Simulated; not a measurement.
# FePt: relaxing cell and atoms

Aim: for FePt, 2 runs in a chain (relaxing cell and atoms).

Computed with an electronic-structure code (DFT PBEsol, scalar-relativistic, plane waves, PAW, unless a step's input says otherwise).

**Experimental background.**

The phase is tetragonal, chemically ordered FePt (P4/mmm). All the samples whose order parameter S is quoted here are only partly ordered, with S about 0.6 to 0.7, whereas an ideal cell has S = 1. This matters most for the magnetic anisotropy.

For structure, the best reference is sintered bulk material with S = 0.67: powder X-ray diffraction at room temperature gives a = 3.857 Å and c = 3.735 Å [1]. These refer to the four-atom, fcc-like cell; the standard primitive cell has a smaller by √2 and the same c. Incomplete order makes c slightly larger than in a fully ordered crystal, where it is roughly 3.7 Å. A four-monolayer film on Pt(001), under CoO, has c = 3.61 ± 0.01 Å [2]. Its in-plane lattice is stretched to match Pt, so it tests only a calculation with that constraint.

Compression of the sintered material at room temperature, fitted with a third-order Birch–Murnaghan equation, gives K₀ = 231 ± 7 GPa, K′ = 4.5 ± 0.3 and V₀ = 27.64 ± 0.03 Å³ per formula unit [1]. An earlier experiment, quoted in the same paper, gave 264.1 GPa and 26.74 Å³ [1]. That volume is unusually small, about 4% below the one implied by the ambient lattice constants above, which makes the accompanying K₀ doubtful too.

Moments come from X-ray magnetic circular dichroism sum rules on a 20 nm sputtered film at room temperature. The out-of-plane effective spin moments are 2.28 μB (Fe 3d) and 0.30 μB (Pt 5d) [3]. They include the magnetic dipole term, which a calculation must add to its spin moment before comparing. The orbital moments, out-of-plane and in-plane, are 0.21 and 0.12 μB for Fe, and 0.036 and 0.043 μB for Pt [3]; the in-plane values are corrected for incomplete saturation. The source finds opposite orbital anisotropies on the two elements [3].

The same type of film, with S = 0.7, has a perpendicular anisotropy energy of 4.6 MJ/m³ after subtraction of shape anisotropy [3], or roughly 0.8 meV per formula unit. Full order would raise it.

A 50 nm epitaxial film on MgO has a room-temperature saturation magnetisation of 935 kA/m, quoted from earlier work [4]. This is low for FePt, whose bulk value is roughly 1100 kA/m; the dichroism moments above add up to a similarly low magnetisation. Neither is a good test of a calculation for the ideal crystal.

Sources

[1] "Lattice constants and magnetism of L10-ordered FePt under high pressure" (2022, arXiv:2212.12065)
[2] "Strain driven monoclinic distortion of ultrathin CoO films in CoO/Pt(001) and exchange-coupled CoO/PtFe/Pt(001) systems" (2014, arXiv:1410.6833)
[3] "Magnetic anisotropy of $L1_0$-ordered FePt thin films studied by Fe and Pt $L_{2,3}$-edges x-ray magnetic circular dichroism" (2017, arXiv:1706.08183)
[4] "Deposition and patterning of magnetic atom trap lattices in FePt films with periods down to 200nm" (2018, arXiv:1805.00376)

The values used for the comparison:

From “Dynamical properties of ordered Fe-Pt alloys”, 2015, arxiv:1501.05550, for a bulk crystal of FePt at 300 K: lattice constant a 3.852 Å.

“Lattice constants and magnetism of L10-ordered FePt under high pressure”, 2023, arxiv:2212.12065 reports, for a powder of FePt at 300 K: lattice constant c 3.735 Å.

The runs below are set against these values where they give the same quantity.

**1. The system as given**

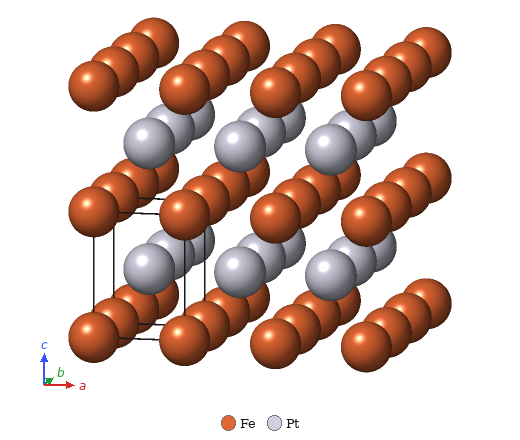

The starting structure, seen slightly off an axis (iron orange, platinum light grey). 3×3×2 cells are drawn. Atoms on the faces are drawn again on the opposite ones.

Structure file:

```
CELL_PARAMETERS angstrom
2.72000 0.00000 0.00000
0.00000 2.72000 0.00000
0.00000 0.00000 3.72000
ATOMIC_POSITIONS crystal
Fe 0.00000 0.00000 0.00000
Pt 0.50000 0.50000 0.50000
```

**2. Relaxing cell and atoms: FePt, moments ++**

The input, input.yaml:

```yaml
crystal:
  lattice:
    - [2.72, 0.0, 0.0]
    - [0.0, 2.72, 0.0]
    - [0.0, 0.0, 3.72]
  atoms:
    - { symbol: Fe, position: [0.0, 0.0, 0.0], spin: 2.9 }
    - { symbol: Pt, position: [0.5, 0.5, 0.5], spin: 0.4 }
magnetization:
  spin_polarized: true
scf:
  occupations: { method: methfessel_paxton, width: 0.1 }
output:
  forces: true
  stress: true
  eigenvalues: true
  populations: true
  write_density: true
  write_potential: true
  elf: true
  volumetric_format: npy
hamiltonian:
  xc: pbesol
kpoints:
  mp_grid: { grid: [14, 14, 10] }
relax:
  f_tol: 0.01
  adjacent_minimum: "off"
  cell: { stress_tol: 0.03 }
```

Command:

```
> dft run input.yaml --threads 4 --pin off --max-ram 8192MiB --backend cpu --events-out ev --progress --plain --runs-dir out
```

What it wrote:

```text
Warning: RAYON_NUM_THREADS=4 ignored (pool sized by the plan → 4); use --threads N
Engine: dft, aarch64-unknown-linux-gnu
Pseudopotentials: kind: paw
Pseudopotential: Fe, paw, valence charge 16, recommended cutoff 420 eV (normal), Fe.paw
Pseudopotential: Pt, paw, valence charge 18, recommended cutoff 420 eV (normal), Pt.paw
Functional definition: PBEsol
  exchange = pbesol_x
  correlation = pbesol_c
Crystal: 2 atoms, lattice volume = 27.522 Å³
Basis set: ecut = 420 eV, 545 PW (Γ), exchange–correlation on 40×40×50 points (8 copies of the dense FFT grid, shifted against one another)
Bands: 23, of which v1, the nominal top of the filled ones, is band 17 counted from 1 (16 counted from 0)
Symmetry: 16 space group operations
Space group: P4/mmm (ITA 123), of the structure as read, at distance tolerance 3.0e-5 Å
Magnetic group: BNS 123.339 (UNI 999), of the structure as read, at distance tolerance 3.0e-5 Å
k-points: 216 of 1960
Non-local potential: Fe, projectors of the file, l = 0: 3, l = 1: 2, l = 2: 3, l = 3: 1
Non-local potential: Pt, projectors of the file, l = 0: 3, l = 1: 2, l = 2: 2, l = 3: 1
PAW form: soft (Blöchl's): semilocal exchange-correlation on the pseudo side does not see the compensation charge
PAW frozen core: Fe, regenerated for the run's functional, and the local potential with it (the file was generated under x = pbe(κ = 0.804, μ = 0.2195149727645171), c = pbe(β = 0.06672455060314922))
PAW frozen core: Pt, regenerated for the run's functional, and the local potential with it (the file was generated under x = pbe(κ = 0.804, μ = 0.2195149727645171), c = pbe(β = 0.06672455060314922))
PAW one-centre angular grid: Fe, 590 points (default); XC on 64 Gauss nodes
PAW one-centre angular grid: Pt, 590 points (default); XC on 64 Gauss nodes
Initial density: superposition of atomic densities (chi_scale 0.1, normalization cell)
Starting moments: Σ|m| = 3.3 μB on 2 of 2 sites
Initial wavefunctions: pseudopotential atomic-orbital guess
Functional: x = pbesol(κ = 0.804, μ = 0.12345679012345678), c = pbesol(β = 0.046)
SCF iter   1: F=—  HF=-16833.061674 eV  |F-HF|=—  |Δ(HF+E_count)|=         —  Δρ=6.22e-2 (↑3.95e-2 ↓6.22e-2)  dr2=2.54e0  dr2_m=1.46e-1  M=3.179 μB ∫|m|=3.232 μB  β_m=0.30  ethr=3.10e-3  ⟨swp⟩=4.6  Hψ=36526  notcnv=0
Mixer restart at iter 1: flushing history
preconditioner: auto → none  [metal: Δε(μ)=0.014 eV  Ē_g=9.496 eV  σ=0.100 eV  W_gap=0.08  n_scr=6 (ndim 8)  ℏωp=30.0 eV  f_vac=0.000  D(μ)=1.33/eV (n_scr^D=14)  sad-step TF]
SCF iter   2: F=—  HF=-16832.902045 eV  |F-HF|=—  |Δ(HF+E_count)|=   1.60e-1  Δρ=4.19e-2 (↑3.15e-2 ↓4.19e-2)  dr2=1.39e0  dr2_m=1.02e-1  M=3.195 μB ∫|m|=3.266 μB  β_m=0.62  ethr=3.10e-3  ⟨swp⟩=2.0  Hψ=15392  notcnv=0  defer=521
SCF iter   3: F=—  HF=-16833.449857 eV  |F-HF|=—  |Δ(HF+E_count)|=   5.48e-1  Δρ=5.20e-2 (↑5.20e-2 ↓4.97e-2)  dr2=2.87e0  dr2_m=4.90e-3  M=3.280 μB ∫|m|=3.391 μB  β_m=0.43  ethr=3.10e-3  ⟨swp⟩=3.2  Hψ=20605  notcnv=0  defer=531
SCF iter   4: F=—  HF=-16833.036091 eV  |F-HF|=—  |Δ(HF+E_count)|=   4.14e-1  Δρ=8.43e-3 (↑8.43e-3 ↓5.81e-3)  dr2=9.90e-3  dr2_m=8.70e-3  M=3.239 μB ∫|m|=3.363 μB  β_m=0.64  ethr=3.10e-3  ⟨swp⟩=2.7  Hψ=19213  notcnv=0  defer=568
SCF iter   5: F=—  HF=-16833.059086 eV  |F-HF|=—  |Δ(HF+E_count)|=         —  Δρ=3.94e-3 (↑3.94e-3 ↓2.07e-3)  dr2=9.56e-4  dr2_m=2.19e-3  M=3.269 μB ∫|m|=3.411 μB  β_m=0.64  ethr=2.91e-5  ⟨swp⟩=2.0  Hψ=20910  notcnv=0  defer=541
Mixer restart at iter 5: flushing history
SCF iter   6: F=—  HF=-16833.059684 eV  |F-HF|=—  |Δ(HF+E_count)|=   5.98e-4  Δρ=2.71e-3 (↑9.70e-4 ↓2.71e-3)  dr2=2.81e-3  dr2_m=4.34e-4  M=3.274 μB ∫|m|=3.418 μB  β_m=0.64  ethr=2.81e-6  ⟨swp⟩=2.0  Hψ=17637  notcnv=0  defer=542
SCF iter   7: F=—  HF=-16833.060105 eV  |F-HF|=—  |Δ(HF+E_count)|=   4.22e-4  Δρ=2.79e-3 (↑2.79e-3 ↓1.86e-3)  dr2=5.58e-3  dr2_m=1.04e-4  M=3.267 μB ∫|m|=3.413 μB  β_m=0.49  ethr=2.81e-6  ⟨swp⟩=2.0  Hψ=18663  notcnv=0  defer=541
SCF iter   8: F=—  HF=-16833.059403 eV  |F-HF|=—  |Δ(HF+E_count)|=   7.03e-4  Δρ=1.26e-4 (↑8.67e-5 ↓1.26e-4)  dr2=1.15e-5  dr2_m=7.91e-7  M=3.271 μB ∫|m|=3.418 μB  β_m=0.62  ethr=2.81e-6  ⟨swp⟩=2.0  Hψ=18077  notcnv=0  defer=541
SCF iter   9: F=—  HF=-16833.059399 eV  |F-HF|=—  |Δ(HF+E_count)|=   3.68e-6  Δρ=9.86e-5 (↑3.70e-5 ↓9.86e-5)  dr2=4.71e-6  dr2_m=4.93e-7  M=3.271 μB ∫|m|=3.418 μB  β_m=0.61  ethr=3.37e-8  ⟨swp⟩=1.9  Hψ=14785  notcnv=0  defer=541
SCF iter  10: F=—  HF=-16833.056362 eV  |F-HF|=—  |Δ(HF+E_count)|=         —  Δρ=5.53e-4 (↑3.50e-4 ↓5.53e-4)  dr2=7.04e-5  dr2_m=4.07e-5  M=3.262 μB ∫|m|=3.411 μB  β_m=0.61  ethr=1.39e-8  ⟨swp⟩=1.1  Hψ=9969  notcnv=0  defer=541
Mixer restart at iter 10: flushing history
iteration 10: the input's own smearing fills from here on; a Gaussian of 0.1 eV has filled iterations ahead of it
SCF iter  11: F=—  HF=-16833.056498 eV  |F-HF|=—  |Δ(HF+E_count)|=   1.36e-4  S|Δr|=    0.00e0  Δρ=1.17e-3 (↑7.69e-4 ↓1.17e-3)  dr2=1.30e-3  dr2_m=1.29e-5  M=3.266 μB ∫|m|=3.415 μB  β_m=0.26  ethr=1.39e-8  ⟨swp⟩=3.0  Hψ=18953  notcnv=0  defer=541  recentre
SCF iter  12: F=—  HF=-16833.056372 eV  |F-HF|=—  |Δ(HF+E_count)|=   1.26e-4  S|Δr|=    0.00e0  Δρ=5.87e-4 (↑2.61e-4 ↓5.87e-4)  dr2=1.27e-4  dr2_m=2.95e-5  M=3.261 μB ∫|m|=3.410 μB  β_m=0.12  ethr=1.39e-8  ⟨swp⟩=3.0  Hψ=19152  notcnv=0  defer=541
SCF iter  13: F=—  HF=-16833.056363 eV  |F-HF|=—  |Δ(HF+E_count)|=   9.78e-6  S|Δr|=    0.00e0  Δρ=2.56e-4 (↑2.10e-4 ↓2.56e-4)  dr2=4.95e-6  dr2_m=1.21e-5  M=3.262 μB ∫|m|=3.411 μB  β_m=0.19  ethr=1.39e-8  ⟨swp⟩=2.0  Hψ=15341  notcnv=0  defer=541
SCF iter  14: F=—  HF=-16833.056366 eV  |F-HF|=—  |Δ(HF+E_count)|=   3.22e-6  S|Δr|=    0.00e0  Δρ=7.38e-5 (↑6.32e-5 ↓7.38e-5)  dr2=4.76e-8  dr2_m=1.14e-6  M=3.261 μB ∫|m|=3.410 μB  β_m=0.48  ethr=2.94e-10  ⟨swp⟩=9.1  Hψ=62370  notcnv=0
SCF iter  15: F=-16833.056366 eV  HF=-16833.056366 eV  |F-HF|=3.07e-9  |Δ(HF+E_count)|=   4.16e-7  S|Δr|=    0.00e0  Δρ=1.33e-5 (↑9.13e-6 ↓1.33e-5)  dr2=8.98e-9  dr2_m=2.21e-8  M=3.261 μB ∫|m|=3.410 μB  ethr=1.40e-10  ⟨swp⟩=7.4  Hψ=52538  notcnv=0
SCF 1 converged in 15 iterations: F = -16833.056366 eV  dr2 = 8.98e-9
relax step   1: F+E_penalty+E_count = -16833.05636636 eV  Δ(F+E_penalty+E_count) = +0.000e0 eV  max|allowed force component| = 1.627e-29 eV/Å  Δτ_max = 0.0000 Å  P = -5.578 GPa  Ω = 27.522 Å³  (15 SCF iters, dr2 threshold 1.00e-7 eV, accepted)
[... 15 lines left out ...]
relax step   2: F+E_penalty+E_count = -16833.06674133 eV  Δ(F+E_penalty+E_count) = -1.037e-2 eV  max|allowed force component| = 3.155e-30 eV/Å  Δτ_max = 0.0000 Å  P = +3.260 GPa  Ω = 26.484 Å³  energy of the carried Pulay correction = +4.810e-4 eV  (7 SCF iters, dr2 threshold 2.00e-7 eV, accepted)
[... 13 lines left out ...]
relax step   3: F+E_penalty+E_count = -16833.07015941 eV  Δ(F+E_penalty+E_count) = -3.418e-3 eV  max|allowed force component| = 9.368e-30 eV/Å  Δτ_max = 0.0000 Å  P = -0.139 GPa  Ω = 26.856 Å³  energy of the carried Pulay correction = +3.071e-4 eV  (7 SCF iters, dr2 threshold 2.00e-7 eV, accepted)
[... 9 lines left out ...]
relax step   4: F+E_penalty+E_count = -16833.07018379 eV  Δ(F+E_penalty+E_count) = -2.438e-5 eV  max|allowed force component| = 6.666e-29 eV/Å  Δτ_max = 0.0000 Å  P = +0.002 GPa  Ω = 26.840 Å³  energy of the carried Pulay correction = +3.146e-4 eV  (5 SCF iters, dr2 threshold 1.01e-7 eV, accepted)
[... 8 lines left out ...]
relax step   5: F+E_penalty+E_count = -16833.07018421 eV  Δ(F+E_penalty+E_count) = -4.196e-7 eV  max|allowed force component| = 1.277e-29 eV/Å  Δτ_max = 0.0000 Å  P = -0.000 GPa  Ω = 26.840 Å³  energy of the carried Pulay correction = +3.144e-4 eV  (5 SCF iters, dr2 threshold 2.28e-9 eV, accepted)
[... 11 lines left out ...]
relax step   6: F+E_penalty+E_count = -16833.06987200 eV  Δ(F+E_penalty+E_count) = +3.122e-4 eV  max|allowed force component| = 9.959e-30 eV/Å  Δτ_max = 0.0000 Å  P = +0.004 GPa  Ω = 26.840 Å³  stress off target by 4.00e-3 GPa  SCF on the basis re-selected at this cell (its energy is not comparable with the rows above)  (7 SCF iters)
basis re-selected at this cell: Δ(F+E_penalty+E_count) = +3.122e-4 eV, ΔP = +0.004 GPa vs the last step (what re-selecting the basis moved, of the pressure what is left beyond the Pulay correction that the steps carried, after the strain that the cell walked since its last selection, with what the two solves' SCF thresholds leave and, on support functions, any second-order correction that the steps lacked; it is no measure of the basis error at this ecutwfc). The dense FFT grid was sized anew with the basis: this SCF ran on 18×18×25 points, the steps before it on 20×20×25, so part of this shift can come from that change (see relax.cell in the input reference). This SCF's stress stands 4.00e-3 GPa from its target on what of the cell is left free (relax.cell.stress_tol is 3.00e-2 GPa) and its largest allowed force component is 9.96e-30 eV/Å (relax.f_tol is 1.00e-2 eV/Å): within both
SCF converged after 7 iterations
Stability not checked: this state was not tested for a lower state beside it, because cold or Methfessel-Paxton smearing, or corrected tetrahedra, fill the levels in a way that the test cannot read (fill_not_monotonic; see scf.lower_state_search)
Magnetization: 3.2101 μB (18.6051 up, 15.3949 down)
Absolute magnetization: 3.3572 μB (∫|ρ↑−ρ↓|, with the PAW one-centre terms)
Spin contamination: 0.0841 ħ² per cell (⟨S²⟩ above its minimum at these occupations)
Per-site moments (μB) at R_I (Å): [(2.8887733791832346, 1.096367867786149), (0.37186075079934616, 1.096367867786149)]
Free energy (F): -16833.069872 eV
Harris-Foulkes:  -16833.069872 eV  (|F-HF|=3.64e-12)
Internal energy: -16833.070784 eV  (E = F + TS)
E sigma→0 (E₀):  -16833.070100 eV
Entropy (-TS):   0.000912 eV (0.456 meV/atom)
Fermi energy:    21.097371 eV
--- Per-component energies (eV) ---
  E_band       = -349.818106
  E_kinetic    = 986.169592
  E_local      = -3580.152599  (includes V_loc(G=0)·N_el)
  E_nonlocal   = 425.806604
  E_hartree    = 1431.465711
  E_xc         = -377.336692
  E_vxc        = -453.661245  (∫ρ·V_xc dr)
  E_paw        = -10652.855690  (= ΣΔE_a)
  E_vpaw       = -590.913017  (= ΣTr[D̂ρ^β])
  E_aug_tail   = 0.000996  (compensation charges beyond the density's cutoff)
  E_ewald      = -5066.634889
  E_core_change = 0.466183  (= ΣΔE_core)
  E_smearing   = 0.000912  (= −TS)
  E_closure    = 0.000000  (closes the sum)
  Σ components = -16833.069872   (vs F -16833.069872, Δ=0.00e0)
--- Forces (eV/Å), atoms counted from 1 ---
  atom   1  Fe    -0.00000000    -0.00000000     0.00000000
  atom   2  Pt     0.00000000     0.00000000     0.00000000
  max |Σ_I F_I| component: 1.87e-29 eV/Å
--- Stress (GPa, compression-positive) ---
        0.003617       0.000000       0.000000
        0.000000       0.003617       0.000000
        0.000000       0.000000       0.003996
  P = ⅓ Tr σ = 0.0037 GPa (0.037 kbar)
--- Band table (eV; the first three rows and the last of 432) ---
  k-point 0 ↑: bands = ["-77.6894", "-67.3818", "-33.7185", "-33.4272", "-33.4272", "-31.8484", "-31.7403", "-31.7403", "11.1674", "14.4888", "14.6454", "17.6236", "17.6236", "18.1168", "19.0923", "19.2097", "20.6618", "20.8139", "20.8139", "23.1226", "30.9139", "32.9894", "32.9894"]
  k-point 1 ↑: bands = ["-77.6893", "-67.3818", "-33.7169", "-33.4269", "-33.4269", "-31.8511", "-31.7407", "-31.7407", "11.2924", "14.5452", "14.6808", "17.6766", "17.6766", "18.0600", "19.1146", "19.1454", "20.6349", "20.6902", "20.6902", "22.5198", "31.6553", "33.2552", "33.2552"]
  k-point 2 ↑: bands = ["-77.6893", "-67.3818", "-33.7128", "-33.4260", "-33.4260", "-31.8584", "-31.7416", "-31.7416", "11.6515", "14.6994", "14.7789", "17.8347", "17.8347", "17.9063", "18.9662", "19.1770", "20.3552", "20.3552", "20.5607", "21.1945", "33.3581", "34.0088", "34.0088"]
  k-point 215 ↓: bands = ["-77.4200", "-64.0656", "-31.7849", "-31.7849", "-31.5146", "-30.3719", "-30.3578", "-30.3578", "14.8853", "16.2564", "16.2564", "18.9795", "19.5230", "19.6685", "19.6685", "21.8392", "22.1468", "22.9954", "28.8617", "28.8617", "30.0409", "30.1061", "30.1833"]
--- Relaxed structure (5 steps of the walk, 5 accepted, 1 SCFs on fresh bases) ---
  F+E_penalty+E_count = -16833.06987200 eV   max|allowed force component| = 9.959e-30 eV/Å   (the final SCF, on the basis selected at the relaxed cell)
  cell:  # Å, volume = 26.8402 Å³
    - [2.6872807060312014, 1.3555197116479078e-36, 0.0]
    - [1.3555197116479078e-36, 2.6872807060312014, 0.0]
    - [0.0, 0.0, 3.716713033989959]
  atoms:
    - { symbol: Fe, position: [7.132484840430525e-35, -8.781634267907677e-36, 0.0] }
    - { symbol: Pt, position: [0.5, 0.5, 0.49999999999999994] }
--- Löwdin populations: 2 sites ---
  site symbol       q [e]    m [muB]
     0     Fe     15.6077     2.8838
     1     Pt     18.0006     0.4101
  spilling = 0.011521 (of n_electrons = 34.000000)
```

It took 50 s on 4 threads of Arm Neoverse N1, shared host; peak memory 0.53 GiB.

The steps of the relaxation:

```csv
step,energy from step 1 (eV/cell),largest force component (eV/Å),pressure (GPa),volume (Å³)
1,0.0000,0.0000,-5.58,27.52
2,-0.0104,0.0000,3.26,26.48
3,-0.0138,0.0000,-0.14,26.86
4,-0.0138,0.0000,0.00,26.84
5,-0.0138,0.0000,0.00,26.84
6,-0.0135,0.0000,0.00,26.84
```

Step 1 is the start. Step 6 repeats the geometry before it on a plane-wave basis chosen anew for that cell, so its energy need not be comparable with the rows above.

|  | before | after | change |
| --- | --- | --- | --- |
| a (Å) | 2.720 | 2.687 | -1.2 % |
| b (Å) | 2.720 | 2.687 | -1.2 % |
| c (Å) | 3.720 | 3.717 | -0.1 % |
| volume (Å³/atom) | 13.76 | 13.42 | -2.5 % |
| shortest distance (Å) | 2.676 | 2.658 | -0.7 % |
| space group (0.01 Å) | P4/mmm | P4/mmm | same |

Forces and stress were held to the start's 16 operations: a distortion of lower symmetry was not tested.

Site by site:

```
atom  moment in the atom's sphere (μB)  Löwdin electrons
 Fe1                              2.89             15.61
 Pt2                              0.37             18.00
```

The Löwdin counts miss 0.39 of the 34 electrons, which the atomic orbitals do not span, so they are no charges.

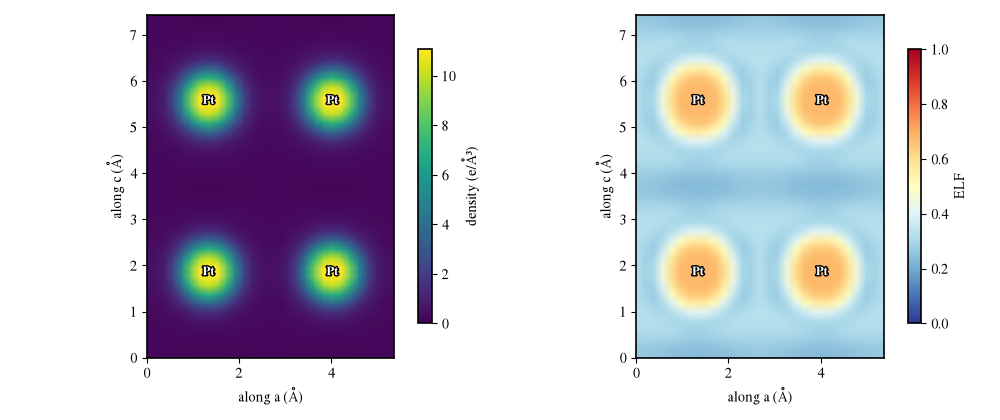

Density (left) and ELF (right) in a lattice plane of the grid's cell (edges 2.69 and 3.72 Å, at 0.500 of the third edge), which holds Pt. Only atoms in the plane are labelled. Both are smooth fields of the valence electrons: close to the nuclei they are not physical.

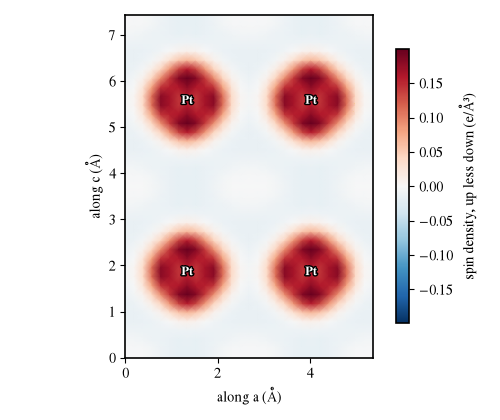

Spin density in a lattice plane of the grid's cell (edges 2.69 and 3.72 Å, at 0.500 of the third edge), which holds Pt.

(Continued in part 2 of 2.)
